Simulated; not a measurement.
## Run report: C, geometry relaxation (part 1 of 2)

System: C (slab, 2 atoms in the cell).
Method: DFT PBE+D3(BJ), scalar-relativistic, plane waves, PAW, no spin polarisation.

The structure derives from an entry of the Crystallography Open Database. It belongs to a series of runs on one base structure; here: sheet relaxed with its cell in the plane.

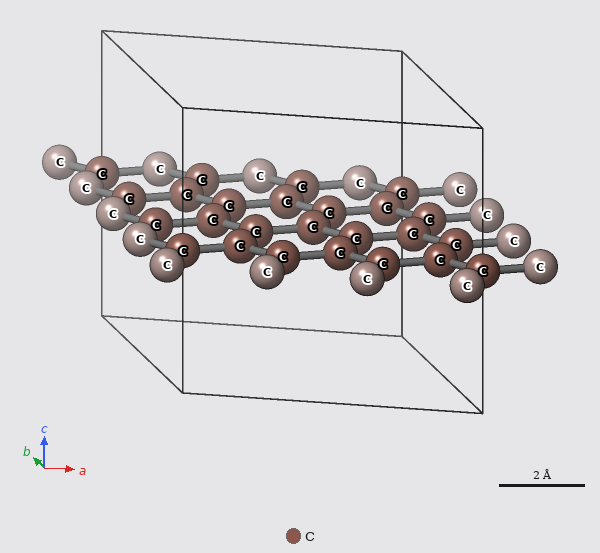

Figure 1. The input geometry (ball-and-stick view of the 3 × 3 repeat of the cell, with the vacuum cut short, seen slightly off an axis; neighbours outside the cell are drawn fainter). Near neighbours in the crystal (not all of them lie inside the picture): C has 3 C at 1.42 Å.

## The input
```yaml
crystal:
  lattice:
    - [2.45999892, 0.0, 0.0]
    - [-1.22999946, 2.13042156, 0.0]
    - [0.0, 0.0, 17.0111499825]
  atoms:
    - { symbol: C, position: [0.0, 0.0, 0.4996722743] }
    - { symbol: C, position: [0.66666667, 0.33333333, 0.5003277257] }
basis:
  ecutwfc: 600.0
  fft_grid_basis: typed
kpoints:
  mp_grid: { grid: [15, 15, 1] }
hamiltonian:
  xc: pbe
  dispersion: d3bj
  pseudopotentials: { kind: paw }
scf:
  occupations: { method: gaussian, width: 0.05 }
output:
  forces: true
  eigenvalues: true
  stress: true
efield:
  axis: 3
  dipole_correction: true
  ramp_width: 0.04
relax:
  adjacent_minimum: "off"
  f_tol: 0.02
  max_steps: 60
  cell: { fix: [c, alpha, beta], stress_tol: 0.05 }
```

Launch command:
```bash
dft run input.yaml --threads 2 --pin off --max-ram 4423MiB --backend cpu --events-out ev --progress --plain --runs-dir out
```

## The program's output
```
Engine: dft, x86_64-unknown-linux-gnu
Pseudopotentials: kind: paw
Pseudopotential: C, paw, valence charge 4, recommended cutoff 420 eV (normal), C.paw
Functional definition: PBE
  parameter kappa = 0.804
  parameter beta = 0.06672455060314922
  exchange = pbe_x(kappa = kappa, mu = beta*pi^2/3)
  correlation = pbe_c(beta = beta)
Crystal: 2 atoms, lattice volume = 89.153 Å³
Basis set: ecut = 600 eV, 2947 PW (Γ), exchange–correlation on 40×40×288 points (8 copies of the dense FFT grid, shifted against one another)
Bands: 8, of which v1, the nominal top of the filled ones, is band 4 counted from 1 (3 counted from 0)
Symmetry: 6 space group operations
k-points: 27 of 225 (time reversal used)
Non-local potential: C, projectors of the file, l = 0: 2, l = 1: 2, l = 2: 1
PAW form: soft (Blöchl's): semilocal exchange-correlation on the pseudo side does not see the compensation charge
PAW one-centre angular grid: C, 110 points (default); XC on 64 Gauss nodes
Initial density: superposition of atomic densities (neutral atoms: chi_scale 0, normalization atom), corrected by the library's trained network
Initial wavefunctions: pseudopotential atomic-orbital guess
Functional: x = pbe(κ = 0.804, μ = 0.2195149727645171), c = pbe(β = 0.06672455060314922)
SCF iter   1: F=—  HF=-502.063958 eV  |F-HF|=—  |Δ(HF+E_count)|=         —  Δρ=1.88e-3  dr2=2.74e-3  ethr=1.77e-3  p=0.000 e·Å  D=3.03e-14 V/Å  ΔV_dip=-0.00 eV  dr2_dipole=8.42e-11  V_vac-E_F(+/−)=4.33/4.33 eV  ⟨swp⟩=5.7  Hψ=1675  notcnv=0
efield: sawtooth ramp at fractional position 0.9800 (placed from the atoms, in the widest stretch of the axis that holds none; the zero of the levels goes with the place), width 0.0400; the density the first Hamiltonian is built on has a dipole p = 0.000 e·Å; the dipole correction subtracts the counter field D = 3.03e-14 V/Å, which shifts the + side's vacuum level by -0.00 eV against the − side's; the planar-averaged density in the ramp window peaks in size at 1.1e-5 e/Å³
preconditioner: auto → LDOS  [metal: Δε(μ)=0.000 eV  Ē_g=16.312 eV  σ=0.050 eV  W_gap=0.00  n_scr=8 (ndim 8)  ℏωp=11.1 eV  f_vac=0.758  D(μ)=0.40/eV (n_scr^D=4)  β→1.0]
SCF iter   2: F=—  HF=-502.063866 eV  |F-HF|=—  |Δ(HF+E_count)|=   9.20e-5  Δρ=3.82e-4  dr2=7.06e-5  ethr=3.42e-5  p=-0.000 e·Å  D=-1.24e-4 V/Å  ΔV_dip=0.00 eV  dr2_dipole=5.16e-8  V_vac-E_F(+/−)=4.22/4.22 eV  ⟨swp⟩=3.4  Hψ=732  notcnv=0
SCF iter   3: F=—  HF=-502.063933 eV  |F-HF|=—  |Δ(HF+E_count)|=   6.77e-5  Δρ=4.99e-5  dr2=2.77e-6  ethr=8.82e-7  p=0.000 e·Å  D=3.75e-5 V/Å  ΔV_dip=-0.00 eV  dr2_dipole=8.32e-9  V_vac-E_F(+/−)=4.23/4.23 eV  ⟨swp⟩=2.0  Hψ=428  notcnv=0
SCF iter   4: F=—  HF=-502.063936 eV  |F-HF|=—  |Δ(HF+E_count)|=   2.46e-6  Δρ=9.48e-6  dr2=1.16e-7  ethr=3.46e-8  p=-0.000 e·Å  D=-3.77e-5 V/Å  ΔV_dip=0.00 eV  dr2_dipole=7.47e-9  V_vac-E_F(+/−)=4.22/4.22 eV  ⟨swp⟩=2.1  Hψ=386  notcnv=0
iter 5 did not close the SCF: its close was put off for the readings that it lacked (scf_convergence_deferred on its scf_iter line)
SCF iter   5: F=-502.063936 eV  HF=-502.063936 eV  |F-HF|=3.63e-8  |Δ(HF+E_count)|=   3.68e-7  Δρ=3.80e-6  dr2=2.00e-8  ethr=1.45e-9  p=0.000 e·Å  D=1.73e-5 V/Å  ΔV_dip=-0.00 eV  dr2_dipole=1.70e-9  V_vac-E_F(+/−)=4.22/4.22 eV  ⟨swp⟩=2.7  Hψ=390  notcnv=0
iter 6 did not close the SCF: its close was put off until two iterations running show no level that it waits for move by more than its bar (scf_convergence_deferred on its scf_iter line)
SCF iter   6: F=-502.063936 eV  HF=-502.063936 eV  |F-HF|=3.69e-9  |Δ(HF+E_count)|=   4.45e-8  Δρ=6.29e-7  dr2=2.70e-10  ethr=2.50e-10  p=0.000 e·Å  D=1.36e-6 V/Å  ΔV_dip=-0.00 eV  dr2_dipole=1.22e-11  V_vac-E_F(+/−)=4.22/4.22 eV  ⟨swp⟩=5.4  Hψ=1231  notcnv=0
iter 7 did not close the SCF: its close was put off until two iterations running show no level that it waits for move by more than its bar (scf_convergence_deferred on its scf_iter line)
SCF iter   7: F=-502.063936 eV  HF=-502.063936 eV  |F-HF|=3.01e-10  |Δ(HF+E_count)|=   3.49e-9  Δρ=8.56e-8  dr2=7.49e-12  ethr=3.37e-12  p=0.000 e·Å  D=2.22e-7 V/Å  ΔV_dip=-0.00 eV  dr2_dipole=3.21e-13  V_vac-E_F(+/−)=4.22/4.22 eV  ⟨swp⟩=2.4  Hψ=891  notcnv=0
SCF iter   8: F=-502.063936 eV  HF=-502.063936 eV  |F-HF|=3.93e-11  |Δ(HF+E_count)|=  2.65e-10  Δρ=2.41e-8  dr2=4.37e-13  ethr=1.00e-12  p=0.000 e·Å  D=6.68e-9 V/Å  ΔV_dip=-0.00 eV  dr2_dipole=6.68e-16  V_vac-E_F(+/−)=4.22/4.22 eV  ⟨swp⟩=1.7  Hψ=713  notcnv=0
SCF 1 converged in 8 iterations: F = -502.063936 eV  dr2 = 4.37e-13
  greatest PAW one-centre occupation: 0.674 electrons in one spin orbital (limit 2), on the C atom at site 0 (counted from 0), in its partial waves of l = 0
relax step   1: F+E_penalty+E_count = -502.06393618 eV  Δ(F+E_penalty+E_count) = +0.000e0 eV  max|allowed force component| = 1.872e-1 eV/Å  Δτ_max = 0.0000 Å  P = +0.396 GPa  Ω = 89.153 Å³  fix = [c, alpha, beta]  reactions: c -0.003 GPa  (8 SCF iters, dr2 threshold 1.00e-7 eV, accepted)
Crystal: 2 atoms, lattice volume = 89.436 Å³
Basis set: ecut = 600 eV, 2959 PW (Γ), exchange–correlation on 40×40×288 points (8 copies of the dense FFT grid, shifted against one another)
Initial density: handed on by an earlier stage of this run
Initial wavefunctions: those handed on with the density
iter 1 solved again at ethr=6.14e-6 eV; its pass at ethr=3.10e-3 eV (dr2=4.91e-4 eV) is discarded
SCF iter   1: F=—  HF=-502.065675 eV  |F-HF|=—  |Δ(HF+E_count)|=         —  Δρ=9.07e-4  dr2=3.66e-4  ethr=6.14e-6  p=0.000 e·Å  D=6.68e-9 V/Å  ΔV_dip=-0.00 eV  dr2_dipole=4.94e-15  V_vac-E_F(+/−)=4.20/4.20 eV  ⟨swp⟩=2.4  Hψ=1886  notcnv=0
efield: sawtooth ramp at fractional position 0.9800 (handed on by an earlier solve), width 0.0400; the density the first Hamiltonian is built on has a dipole p = 0.000 e·Å; the dipole correction subtracts the counter field D = 6.68e-9 V/Å, which shifts the + side's vacuum level by -0.00 eV against the − side's; the planar-averaged density in the ramp window peaks in size at 4.0e-8 e/Å³
preconditioner: auto → LDOS  [metal: Δε(μ)=0.000 eV  Ē_g=16.234 eV  σ=0.050 eV  W_gap=0.00  n_scr=8 (ndim 8)  ℏωp=11.1 eV  f_vac=0.762  D(μ)=0.40/eV (n_scr^D=4)  β→1.0]
SCF iter   2: F=—  HF=-502.065567 eV  |F-HF|=—  |Δ(HF+E_count)|=   1.09e-4  Δρ=2.16e-4  dr2=2.24e-5  ethr=4.57e-6  p=-0.000 e·Å  D=-4.39e-5 V/Å  ΔV_dip=0.00 eV  dr2_dipole=6.75e-9  V_vac-E_F(+/−)=4.24/4.24 eV  ⟨swp⟩=2.2  Hψ=414  notcnv=0
SCF iter   3: F=—  HF=-502.065576 eV  |F-HF|=—  |Δ(HF+E_count)|=   9.13e-6  Δρ=2.19e-5  dr2=2.95e-7  ethr=2.80e-7  p=0.000 e·Å  D=1.22e-5 V/Å  ΔV_dip=-0.00 eV  dr2_dipole=8.33e-10  V_vac-E_F(+/−)=4.24/4.24 eV  ⟨swp⟩=2.7  Hψ=414  notcnv=0
iter 4 did not close the SCF: its close was put off until two iterations running show no level that it waits for move by more than its bar (scf_convergence_deferred on its scf_iter line)
SCF iter   4: F=-502.065577 eV  HF=-502.065576 eV  |F-HF|=3.79e-8  |Δ(HF+E_count)|=   7.17e-7  Δρ=4.01e-6  dr2=1.81e-8  ethr=2.50e-9  p=-0.000 e·Å  D=-1.40e-5 V/Å  ΔV_dip=0.00 eV  dr2_dipole=1.02e-9  V_vac-E_F(+/−)=4.24/4.24 eV  ⟨swp⟩=8.9  Hψ=1397  notcnv=0
iter 5 did not close the SCF: its close was put off until two iterations running show no level that it waits for move by more than its bar (scf_convergence_deferred on its scf_iter line)
SCF iter   5: F=-502.065577 eV  HF=-502.065576 eV  |F-HF|=1.05e-8  |Δ(HF+E_count)|=   3.47e-8  Δρ=1.67e-6  dr2=3.58e-9  ethr=2.26e-10  p=0.000 e·Å  D=6.61e-6 V/Å  ΔV_dip=-0.00 eV  dr2_dipole=2.38e-10  V_vac-E_F(+/−)=4.24/4.24 eV  ⟨swp⟩=4.3  Hψ=1197  notcnv=0
SCF iter   6: F=-502.065577 eV  HF=-502.065577 eV  |F-HF|=1.70e-9  |Δ(HF+E_count)|=   1.08e-8  Δρ=4.16e-7  dr2=2.19e-10  ethr=4.48e-11  p=0.000 e·Å  D=1.61e-6 V/Å  ΔV_dip=-0.00 eV  dr2_dipole=1.43e-11  V_vac-E_F(+/−)=4.24/4.24 eV  ⟨swp⟩=3.6  Hψ=1044  notcnv=0
SCF 2 converged in 6 iterations: F = -502.065577 eV  dr2 = 2.19e-10
  greatest PAW one-centre occupation: 0.673 electrons in one spin orbital (limit 2), on the C atom at site 1 (counted from 0), in its partial waves of l = 0
relax step   2: F+E_penalty+E_count = -502.06557651 eV  Δ(F+E_penalty+E_count) = -1.640e-3 eV  max|allowed force component| = 5.252e-2 eV/Å  Δτ_max = 0.0071 Å  P = +0.127 GPa  Ω = 89.436 Å³  energy of the carried Pulay correction = -1.433e-5 eV  fix = [c, alpha, beta]  reactions: c +0.001 GPa  (6 SCF iters, dr2 threshold 2.00e-7 eV, accepted)
Crystal: 2 atoms, lattice volume = 89.548 Å³
iter 1 solved again at ethr=5.55e-7 eV; its pass at ethr=3.10e-3 eV (dr2=4.44e-5 eV) is discarded
```

Cost: the run behind this (2 atoms in its input) took 13 s (wall time) on 2 threads of AMD EPYC 7R43 (Zen 3), with a peak memory of 0.45 GiB. The host was shared, and the program was a development build.
